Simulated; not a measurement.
# AgRhO₂: Seebeck coefficient, conductivity and power factor with holes

AgRhO₂, trigonal, space group R3̄m (No. 166), a = 3.024 Å and c = 18.342 Å, at 300 K. Bands from the unnamed code (LDA, 18 × 18 × 18 k-points) were interpolated to a fine mesh. The Boltzmann equation is solved for rigid bands with a constant relaxation time τ. The cell was relaxed with the same functional.

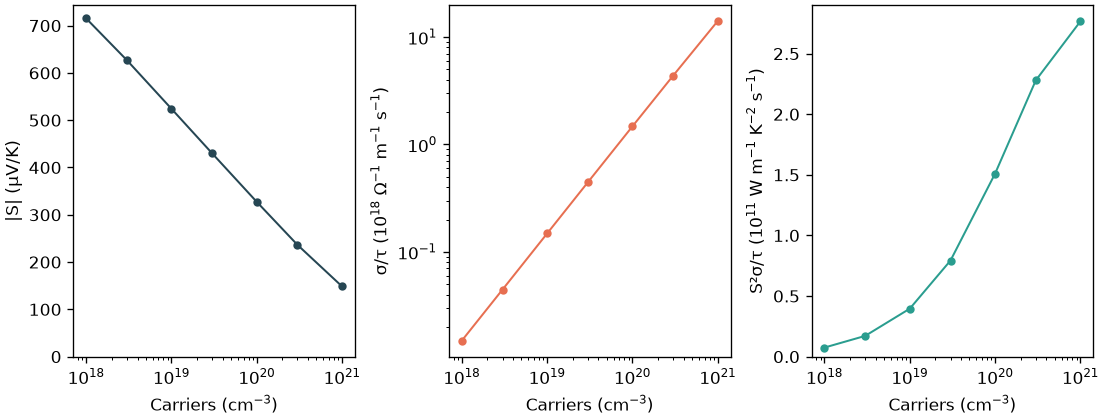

|S| falls with doping while the conductivity rises, so their combination S²σ has a best doping. Here S²σ/τ still rises at 10²¹ cm⁻³, the heaviest doping shown, where |S| is 148 µV/K. To turn this into a power factor one needs τ, which these bands don't give: with τ = 10 fs it would be 28 µW cm⁻¹ K⁻². Whether the crystal can be doped that far is another question. The bands have no spin–orbit coupling, which in a crystal with Ag shifts and splits the band edges somewhat. Whether AgRhO₂ takes this structure at room conditions isn't tested here.

Values given without a source come from calculations.

Wall times in the study that this comes from, which may hold more runs than are used here (unnamed code, LDA, AgRhO2, 4 atoms, cutoff 420 eV), all on 2 threads of Intel Xeon Platinum 8375C at 2.90GHz (Ice Lake), shared host:

| run | k-mesh | dense mesh | runs | wall time |
| --- | --- | --- | --- | --- |
| SCF | 6×6×6 | – | 1 | 1.1 s |
| cell relaxation | 9×9×9 | – | 1 | 18 s |
| cell relaxation | 15×15×15 | – | 2 | 32 to 51 s each |
| SCF, dense-mesh levels and bands, from a saved state | 15×15×15 | 18×18×18 | 1 | 19 s |
| SCF and states at listed k-points, from a saved state | 15×15×15 | – | 3 | 8.4 to 9.3 s each |
